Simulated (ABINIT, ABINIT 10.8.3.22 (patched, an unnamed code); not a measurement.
# Quasiparticle gap of NaH (Fm-3m) in ABINIT

Wanted: ground state, empty states, screening and self-energy for NaH (Fm-3m).

Program: ABINIT 10.8.3.22 (patched build). Level of theory: PBE and many-body steps on it, plane waves. Results are calculated unless marked as measured.

### 1. The starting structure

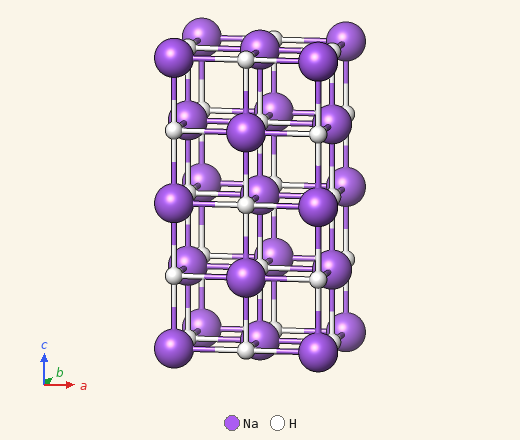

The starting structure, seen slightly off an axis (sodium purple, hydrogen white). 1×1×2 cells are drawn. This picture shows the conventional cell, with its axes. Some periodic images of atoms are drawn too.

The cell and positions are those that the Materials Project relaxed with its own functionals (PBE, PBE+U or r2SCAN), kept fixed.

### 2. Ground state

This step: ABINIT 10.8.3.22 (patched build); DFT, PBE, plane waves, norm-conserving pseudopotentials.

The ground-state density comes first.

run.abi

```
acell 3*1.0 Angstrom
rprim 
  -0.000000000000 2.386421665200 2.386421665200
  2.386421665200 -0.000000000000 2.386421665200
  2.386421665200 2.386421665200 -0.000000000000
ntypat 2
znucl 11 1
natom 2
typat 1 2
xred 
  0.000000000000 0.000000000000 0.000000000000
  0.500000000000 0.500000000000 0.500000000000
pp_dirpath "pseudos"
pseudos "Na.upf, H.upf"
ecut 38
ngkpt 8 8 8
nshiftk 1
shiftk 0 0 0
kptopt 1
chksymbreak 0
nband 10
occopt 1
tolvrs 1e-10
nstep 60
prtwf 0
optforces 0
optstress 0
indata_prefix "in"
outdata_prefix "out"
tmpdata_prefix "tmp"
```

Command:

```bash
$ abinit run.abi > log
```

Numbers of over 12 decimals in the logs are rounded to 6 here.

Log:

```text
.Version 10.8.3.22 of ABINIT. v10.8.2 released Aug 2026.

 Symmetries : space group Fm -3 m (#225); Bravais cF (face-center cubic)
================================================================================
 Values of the parameters that define the memory need of the present run
     intxc =       0    ionmov =       0      iscf =       7    lmnmax =       4
     lnmax =       4     mgfft =      36  mpssoang =       2    mqgrid =    3001
     natom =       2  nloc_mem =       1    nspden =       1   nspinor =       1
    nsppol =       1      nsym =      48    n1xccc =       0    ntypat =       2
    occopt =       1   xclevel =       2
-    mband =          10        mffmem =           1         mkmem =          29
       mpw =        2068          nfft =       46656          nkpt =          29
================================================================================
  Rough estimation (10% accuracy) of disk space for files :
================================================================================

--------------------------------------------------------------------------------
------------- Echo of variables that govern the present computation ------------
--------------------------------------------------------------------------------
 -outvars: echo values of preprocessed input variables --------
            acell      1.8897261259E+00  1.8897261259E+00  1.8897261259E+00 Bohr

      chksymbreak           0
             ecut      3.80000000E+01 Hartree
-          fftalg         112

              ixc     -101130
              kpt      0.00000000E+00  0.00000000E+00  0.00000000E+00
                       1.25000000E-01  0.00000000E+00  0.00000000E+00
                       2.50000000E-01  0.00000000E+00  0.00000000E+00
                       3.75000000E-01  0.00000000E+00  0.00000000E+00
                       5.00000000E-01  0.00000000E+00  0.00000000E+00
                       1.25000000E-01  1.25000000E-01  0.00000000E+00
                       2.50000000E-01  1.25000000E-01  0.00000000E+00
                       3.75000000E-01  1.25000000E-01  0.00000000E+00
                       5.00000000E-01  1.25000000E-01  0.00000000E+00
   [... 18 further rows ...]
                      -3.75000000E-01  5.00000000E-01  1.25000000E-01
                      -2.50000000E-01  5.00000000E-01  2.50000000E-01
         kptrlatt        8    0    0      0    8    0      0    0    8
          kptrlen      5.10212431E+01
P           mkmem          29
            natom           2
            nband          10
            ngfft          36      36      36
             nkpt          29
            nstep          60
             nsym          48
           ntypat           2
              occ      2.000000  2.000000  2.000000  2.000000  2.000000  0.000000
                       0.000000  0.000000  0.000000  0.000000
        optforces           0
        optstress           0
            prtwf           0
            rprim     -0.0000000000E+00  2.3864216652E+00  2.3864216652E+00
[...]
spgroup         225

           tolvrs      1.00000000E-10

             xred      0.0000000000E+00  0.0000000000E+00  0.0000000000E+00
[...]
znucl       11.00000    1.00000

================================================================================

 chkinp: Checking input parameters for consistency.

================================================================================
== DATASET  1 ==================================================================
-   mpi_nproc: 1, omp_nthreads: -1 (-1 if OMP is not activated)

--- !DatasetInfo
iteration_state: {dtset: 1, }
dimensions: {natom: 2, nkpt: 29, mband: 10, nsppol: 1, nspinor: 1, nspden: 1, mpw: 2068, }
cutoff_energies: {ecut:  38.0, pawecutdg:  -1.0, }
electrons: {nelect:   1.00000000E+01, charge:   0.00000000E+00, occopt:   1.00000000E+00, tsmear:   1.00000000E-02, }

 Real(R)+Recip(G) space primitive vectors, cartesian coordinates (Bohr,Bohr^-1):
 R(1)=  0.0000000  4.5096834  4.5096834  G(1)= -0.1108725  0.1108725  0.1108725
 R(2)=  4.5096834  0.0000000  4.5096834  G(2)=  0.1108725 -0.1108725  0.1108725
 R(3)=  4.5096834  4.5096834  0.0000000  G(3)=  0.1108725  0.1108725 -0.1108725
 Unit cell volume ucvol=  1.8342906E+02 bohr^3
 Angles (23,13,12)=  6.00000000E+01  6.00000000E+01  6.00000000E+01 degrees

 getcut: wavevector=  0.0000  0.0000  0.0000  ngfft=  36  36  36
         ecut(hartree)=     38.000   => boxcut(ratio)=   2.03416

--- Pseudopotential description ------------------------------------------------
- Na Generated using ONCVPSP code by D. R. Hamann
- 11.00000   9.00000  171031                  znucl, zion, pspdat
12 -101130 1 -1 1992                          pspcod,pspxc,lmax,lloc,mmax
     nproj     2     2
  pspatm : epsatm=    9.36084378
         --- l  ekb(1:nproj) -->
[...]
pspatm: atomic psp has been read  and splines computed

- H Generated using ONCVPSP code by D. R. Hamann
-  1.00000   1.00000  171031                  znucl, zion, pspdat
12 -101130 1 -1 1166                          pspcod,pspxc,lmax,lloc,mmax
     nproj     2     1
  pspatm : epsatm=    0.36186929
         --- l  ekb(1:nproj) -->
             0   -1.701123   -0.534484
             1   -0.503321
 pspatm: atomic psp has been read  and splines computed

   9.72271307E+01                                ecore*ucvol(ha*bohr**3)
--------------------------------------------------------------------------------

_setup2: Arith. and geom. avg. npw (full set) are    2052.658    2052.646

================================================================================

--- !BeginCycle
iteration_state: {dtset: 1, }
solver: {iscf: 7, nstep: 60, nline: 4, wfoptalg: 0, }
tolerances: {tolvrs: 1.00E-10, }

     iter   Etot(hartree)      deltaE(h)  residm     vres2
 ETOT  1  -46.291529577558    -4.629E+01 3.350E-02 7.365E+01
 ETOT  2  -46.311239076896    -1.971E-02 1.175E-03 1.482E+00
 ETOT  3  -46.311321910657    -8.283E-05 1.099E-04 2.517E-02
 ETOT  4  -46.311322770403    -8.597E-07 4.265E-05 5.223E-03
 ETOT  5  -46.311323866149    -1.096E-06 4.441E-06 9.458E-05
 ETOT  6  -46.311323869175    -3.027E-09 6.525E-06 1.708E-06
 ETOT  7  -46.311323869364    -1.893E-10 3.206E-07 1.550E-08
 ETOT  8  -46.311323869363     1.720E-12 8.950E-07 4.010E-10
 ETOT  9  -46.311323869365    -2.700E-12 4.204E-08 1.143E-12

 At SCF step    9       vres2   =  1.14E-12 < tolvrs=  1.00E-10 =>converged.

--- !ResultsGS
iteration_state: {dtset: 1, }
comment   : Summary of ground state results
lattice_vectors:
- [ -0.0000000,   4.5096834,   4.5096834, ]
- [  4.5096834,  -0.0000000,   4.5096834, ]
- [  4.5096834,   4.5096834,  -0.0000000, ]
lattice_lengths: [   6.37766,    6.37766,    6.37766, ]
lattice_angles: [ 60.000,  60.000,  60.000, ] # degrees, (23, 13, 12)
lattice_volume:   1.8342906E+02
convergence: {deltae: -2.700E-12, res2:  1.143E-12, residm:  4.204E-08, diffor:  0.000E+00, }
etotal    :  -4.63113239E+01
entropy   :   0.00000000E+00
fermie    :  -1.85221226E-02
cartesian_stress_tensor: null
pressure_GPa: null
xred      :
- [  0.0000E+00,   0.0000E+00,   0.0000E+00, Na]
- [  5.0000E-01,   5.0000E-01,   5.0000E-01,  H]
cartesian_forces: null
force_length_stats: {min: null, max: null, mean: null, }

 Integrated electronic density in atomic spheres:
 ------------------------------------------------
 Atom  Sphere_radius  Integrated_density
    1        2.00000          7.95583987
    2        2.00000          1.20983588
================================================================================

 ----iterations are completed or convergence reached----

 Mean square residual over all n,k,spin=   24.582E-11; max=  42.037E-09
 reduced coordinates (array xred) for    2 atoms
       0.000000000000      0.000000000000      0.000000000000
       0.500000000000      0.500000000000      0.500000000000
 rms dE/dt=  0.0000E+00; max dE/dt=  0.0000E+00; dE/dt below (all hartree)
    1       0.000000000000      0.000000000000      0.000000000000
    2       0.000000000000      0.000000000000      0.000000000000

 cartesian coordinates (angstrom) at end:
    1      0.000000     0.000000     0.000000
    2      2.386422     2.386422     2.386422
 length scales=  1.889726125908  1.889726125908  1.889726125908 bohr
              =  1.000000000000  1.000000000000  1.000000000000 angstroms
 prteigrs : about to open file out_EIG
 Fermi (or HOMO) energy (hartree) =  -0.01852   Average Vxc (hartree)=  -0.28806
 Eigenvalues (hartree) for nkpt=  29  k points:
 kpt#   1, nband= 10, wtk=  0.00195, kpt=  0.0000  0.0000  0.0000 (reduced coord)
  -1.86278   -0.82977   -0.82977   -0.82977   -0.15514    0.37653    0.56757    0.56757
   0.56757    0.59999
 prteigrs : prtvol=0 or 1, do not print more k-points.

--- !EnergyTerms
iteration_state     : {dtset: 1, }
comment             : Components of total free energy in Hartree
kinetic             :  2.84203933901283E+01
hartree             :  1.82320670895162E+01
xc                  : -7.24742259390475E+00
Ewald energy        : -2.19291383513425E+01
psp_core            :  5.30053031163804E-01
local_psp           : -4.93951463479213E+01
non_local_psp       : -1.49221300870052E+01
total_energy        : -4.63113238693654E+01
total_energy_eV     : -1.26019532137202E+03
band_energy         : -8.83408900431484E+00

== END DATASET(S) ==============================================================
================================================================================

 -outvars: echo values of variables after computation  --------
           etotal     -4.6311323869E+01
            nband          10
             nkpt          29
          spgroup         225
 [... the other variables as echoed above ...]

 Calculation completed.
```

Elapsed: 14 s, on 1 MPI rank of Arm Neoverse V1, shared host; peak memory 0.07 GiB.

This step gave:

```
total energy               : -1260.1953 eV
gap                        : 3.829 eV
k of the valence top       : -0.25, 0.5, 0.25
k of the conduction bottom : 0.5, 0, 0
least direct gap           : 4.708 eV
```

The gap is indirect, with the least direct gap 0.88 eV higher.

### 3. Bands along the symmetry lines

The cheap functional maps the bands first; the places of the edges decide which points the dearer methods must see.

run.abi

```
acell 3*1.0 Angstrom
rprim 
  -0.000000000000 2.386421665200 2.386421665200
  2.386421665200 -0.000000000000 2.386421665200
  2.386421665200 2.386421665200 -0.000000000000
ntypat 2
znucl 11 1
natom 2
typat 1 2
xred 
  0.000000000000 0.000000000000 0.000000000000
  0.500000000000 0.500000000000 0.500000000000
pp_dirpath "pseudos"
pseudos "Na.upf, H.upf"
ecut 38
iscf -2
irdden 1
kptopt 0
nkpt 50
kpt 
  0.00000000 0.00000000 0.00000000
  0.06250000 0.00000000 0.06250000
  0.12500000 0.00000000 0.12500000
  0.18750000 0.00000000 0.18750000
  0.25000000 0.00000000 0.25000000
  0.31250000 0.00000000 0.31250000
  0.37500000 0.00000000 0.37500000
  0.43750000 0.00000000 0.43750000
  0.50000000 0.00000000 0.50000000
  0.51562500 0.03125000 0.51562500
  0.53125000 0.06250000 0.53125000
  0.54687500 0.09375000 0.54687500
  0.56250000 0.12500000 0.56250000
  0.57812500 0.15625000 0.57812500
  0.59375000 0.18750000 0.59375000
  0.60937500 0.21875000 0.60937500
  0.62500000 0.25000000 0.62500000
  0.37500000 0.37500000 0.75000000
  0.32812500 0.32812500 0.65625000
  0.28125000 0.28125000 0.56250000
  0.23437500 0.23437500 0.46875000
  0.18750000 0.18750000 0.37500000
  0.14062500 0.14062500 0.28125000
  0.09375000 0.09375000 0.18750000
  0.04687500 0.04687500 0.09375000
  0.00000000 0.00000000 0.00000000
  0.06250000 0.06250000 0.06250000
  0.12500000 0.12500000 0.12500000
  0.18750000 0.18750000 0.18750000
  0.25000000 0.25000000 0.25000000
  0.31250000 0.31250000 0.31250000
  0.37500000 0.37500000 0.37500000
  0.43750000 0.43750000 0.43750000
  0.50000000 0.50000000 0.50000000
  0.50000000 0.46875000 0.53125000
  0.50000000 0.43750000 0.56250000
  0.50000000 0.40625000 0.59375000
  0.50000000 0.37500000 0.62500000
  0.50000000 0.34375000 0.65625000
  0.50000000 0.31250000 0.68750000
  0.50000000 0.28125000 0.71875000
  0.50000000 0.25000000 0.75000000
  0.50000000 0.21875000 0.71875000
  0.50000000 0.18750000 0.68750000
  0.50000000 0.15625000 0.65625000
  0.50000000 0.12500000 0.62500000
  0.50000000 0.09375000 0.59375000
  0.50000000 0.06250000 0.56250000
  0.50000000 0.03125000 0.53125000
  0.50000000 0.00000000 0.50000000
istwfk *1
nband 12
nbdbuf 2
tolwfr 1e-08
nstep 40
prtwf 0
prtvol 0
indata_prefix "in"
outdata_prefix "out"
tmpdata_prefix "tmp"
```

Command:

```bash
$ abinit run.abi > log
```

Log:

```text
.Version 10.8.3.22 of ABINIT. v10.8.2 released Aug 2026.

 Symmetries : space group Fm -3 m (#225); Bravais cF (face-center cubic)
[... echo of the input left out ...]
== DATASET  1 ==================================================================
-   mpi_nproc: 1, omp_nthreads: -1 (-1 if OMP is not activated)

--- !DatasetInfo
iteration_state: {dtset: 1, }
dimensions: {natom: 2, nkpt: 50, mband: 12, nsppol: 1, nspinor: 1, nspden: 1, mpw: 2085, }
cutoff_energies: {ecut:  38.0, pawecutdg:  -1.0, }
electrons: {nelect:   1.00000000E+01, charge:   0.00000000E+00, occopt:   1.00000000E+00, tsmear:   1.00000000E-02, }

 Real(R)+Recip(G) space primitive vectors, cartesian coordinates (Bohr,Bohr^-1):
 R(1)=  0.0000000  4.5096834  4.5096834  G(1)= -0.1108725  0.1108725  0.1108725
 R(2)=  4.5096834  0.0000000  4.5096834  G(2)=  0.1108725 -0.1108725  0.1108725
 R(3)=  4.5096834  4.5096834  0.0000000  G(3)=  0.1108725  0.1108725 -0.1108725
 Unit cell volume ucvol=  1.8342906E+02 bohr^3
 Angles (23,13,12)=  6.00000000E+01  6.00000000E+01  6.00000000E+01 degrees

 getcut: wavevector=  0.0000  0.0000  0.0000  ngfft=  36  36  36
         ecut(hartree)=     38.000   => boxcut(ratio)=   2.03416

--- Pseudopotential description ------------------------------------------------
- Na Generated using ONCVPSP code by D. R. Hamann
- 11.00000   9.00000  171031                  znucl, zion, pspdat
12 -101130 1 -1 1992                          pspcod,pspxc,lmax,lloc,mmax
     nproj     2     2
  pspatm : epsatm=    9.36084378
         --- l  ekb(1:nproj) -->
             0    2.667291   -0.676599
             1   -6.743718   -2.407365
 pspatm: atomic psp has been read  and splines computed

- H Generated using ONCVPSP code by D. R. Hamann
-  1.00000   1.00000  171031                  znucl, zion, pspdat
12 -101130 1 -1 1166                          pspcod,pspxc,lmax,lloc,mmax
     nproj     2     1
  pspatm : epsatm=    0.36186929
         --- l  ekb(1:nproj) -->
             0   -1.701123   -0.534484
             1   -0.503321
 pspatm: atomic psp has been read  and splines computed

--------------------------------------------------------------------------------

================================================================================
 prteigrs : about to open file out_EIG
 Non-SCF case, kpt    1 (  0.00000  0.00000  0.00000), residuals and eigenvalues=
  2.66E-09  7.76E-10  1.79E-09  3.84E-09  5.73E-10  3.93E-09  3.84E-09  6.07E-09
  5.81E-09  8.46E-09  4.30E-09  1.03E-07
 -1.8628E+00 -8.2977E-01 -8.2977E-01 -8.2977E-01 -1.5514E-01  3.7653E-01
  5.6757E-01  5.6757E-01  5.6757E-01  5.9999E-01  5.9999E-01  5.9999E-01
 Non-SCF case, kpt    2 (  0.06250  0.00000  0.06250), residuals and eigenvalues=
  2.54E-09  2.83E-09  7.32E-10  3.27E-09  3.30E-10  7.50E-10  7.75E-10  3.23E-09
  4.81E-09  4.80E-09  2.13E-09  1.05E-08
 -1.8628E+00 -8.2991E-01 -8.2982E-01 -8.2982E-01 -1.5174E-01  3.6587E-01
[...]
Non-SCF case, kpt    3 (  0.12500  0.00000  0.12500), residuals and eigenvalues=
  3.71E-09  2.93E-09  2.27E-09  7.39E-09  6.19E-10  4.18E-10  9.71E-09  1.72E-09
  4.22E-09  3.23E-09  2.82E-05  2.86E-07
[...]
Non-SCF case, kpt   49 (  0.50000  0.03125  0.53125), residuals and eigenvalues=
[...]
Non-SCF case, kpt   50 (  0.50000  0.00000  0.50000), residuals and eigenvalues=
[...]
-1.8624E+00 -8.3321E-01 -8.3107E-01 -8.3107E-01 -2.5251E-02  1.5457E-01
  3.5667E-01  3.8227E-01  3.8227E-01  4.2878E-01  8.7947E-01  9.4683E-01

--- !ResultsGS
iteration_state: {dtset: 1, }
comment   : Summary of ground state results
lattice_vectors:
- [ -0.0000000,   4.5096834,   4.5096834, ]
- [  4.5096834,  -0.0000000,   4.5096834, ]
- [  4.5096834,   4.5096834,  -0.0000000, ]
lattice_lengths: [   6.37766,    6.37766,    6.37766, ]
lattice_angles: [ 60.000,  60.000,  60.000, ] # degrees, (23, 13, 12)
lattice_volume:   1.8342906E+02
convergence: {deltae:  0.000E+00, res2:  0.000E+00, residm:  9.881E-09, diffor:  0.000E+00, }
etotal    :  -4.63113239E+01
entropy   :   0.00000000E+00
fermie    :  -1.85221226E-02
cartesian_stress_tensor: null
pressure_GPa: null
xred      :
- [  0.0000E+00,   0.0000E+00,   0.0000E+00, Na]
- [  5.0000E-01,   5.0000E-01,   5.0000E-01,  H]
cartesian_forces: null
force_length_stats: {min: null, max: null, mean: null, }

 Integrated electronic density in atomic spheres:
 ------------------------------------------------
 Atom  Sphere_radius  Integrated_density
    1        2.00000          7.95583987
    2        2.00000          1.20983588
================================================================================

 ----iterations are completed or convergence reached----

 Mean square residual over all n,k,spin=   33.167E-10; max=  98.808E-10
 reduced coordinates (array xred) for    2 atoms
       0.000000000000      0.000000000000      0.000000000000
       0.500000000000      0.500000000000      0.500000000000

 cartesian coordinates (angstrom) at end:
[...]
length scales=  1.889726125908  1.889726125908  1.889726125908 bohr
              =  1.000000000000  1.000000000000  1.000000000000 angstroms
 prteigrs : about to open file out_EIG
 Eigenvalues (hartree) for nkpt=  50  k points:
 kpt#   1, nband= 12, wtk=  1.00000, kpt=  0.0000  0.0000  0.0000 (reduced coord)
[...]
kpt#   2, nband= 12, wtk=  1.00000, kpt=  0.0625  0.0000  0.0625 (reduced coord)
[...]
kpt#   3, nband= 12, wtk=  1.00000, kpt=  0.1250  0.0000  0.1250 (reduced coord)
[...]
kpt#  49, nband= 12, wtk=  1.00000, kpt=  0.5000  0.0313  0.5313 (reduced coord)
  -1.86239   -0.83320   -0.83109   -0.83108   -0.02501    0.15538    0.34004    0.37331
   0.40075    0.43954    0.87549    0.94019
 kpt#  50, nband= 12, wtk=  1.00000, kpt=  0.5000  0.0000  0.5000 (reduced coord)
  -1.86239   -0.83321   -0.83107   -0.83107   -0.02525    0.15457    0.35667    0.38227
   0.38227    0.42878    0.87947    0.94683

== END DATASET(S) ==============================================================
================================================================================

 -outvars: echo values of variables after computation  --------
            nband          12
             nkpt          50
          spgroup         225
 [... the other variables as echoed above ...]

 Calculation completed.
```

The job ended after 11 s (1 MPI rank; peak memory 0.07 GiB).

This step gave:

```yaml
gap: 3.829 eV
k_of_the_valence_top: 0.5, 0.25, 0.75
k_of_the_conduction_bottom: 0.5, 0.5, 0.5
least_direct_gap: 4.708 eV
```

The gap is 3.829 eV, as in the run before at this level.

Electronic bands along the path, in eV, zero at the top of the highest filled band; v1 is the highest filled band, c1 the lowest empty one:

```tsv
point	v4	v3	v2	v1	c1	c2	c3	c4
Γ	-22.08	-22.08	-22.08	-3.72	10.75	15.95	15.95	15.95
X	-22.17	-22.11	-22.11	-0.18	4.71	10.21	10.91	10.91
U	-22.15	-22.13	-22.10	-0.12	5.42	6.49	11.51	12.12
jump to K	-22.15	-22.13	-22.10	-0.12	5.42	6.49	11.51	12.12
Γ	-22.08	-22.08	-22.08	-3.72	10.75	15.95	15.95	15.95
L	-22.18	-22.09	-22.09	-0.88	3.83	11.04	13.66	13.66
W	-22.14	-22.14	-22.11	0.00	6.13	6.13	8.60	16.82
X	-22.17	-22.11	-22.11	-0.18	4.71	10.21	10.91	10.91
```

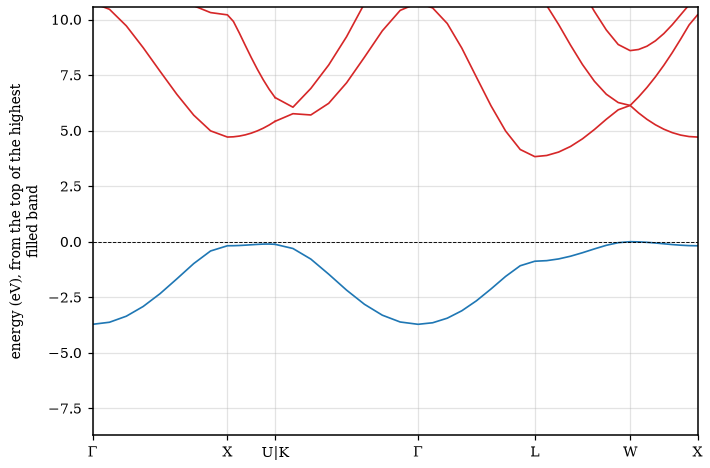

Electronic bands along the path; lines of filled and empty bands in two colours.

[end of part 1 of 2]

[Paths, hosts, dates, memory and timing lines, banners, echoed tables and standing remarks are left out of the program output.]

[Logs are printed without paths, hosts, clocks, repeated set-up lines and the standing remarks that a program may print on its own settings, such as how far it seeks lower states.]

[Runs of the session that timed out or met a known fault of the program may be left out.]

[Hosts, paths, dates, database ids (printed as entryN), source tags and the programs' standing remarks are cut or masked in the printed files.]

[G0W0 gaps are taken among the corrected bands and points alone; a level outside them can change the order at an edge.]

[Where the unnamed code stands beside ABINIT at settings called matched, ABINIT's density can come from a denser mesh and the files from another edition; pairs whose starting gaps differed by over 0.03 eV were left out, so agreement reads better than it is.]
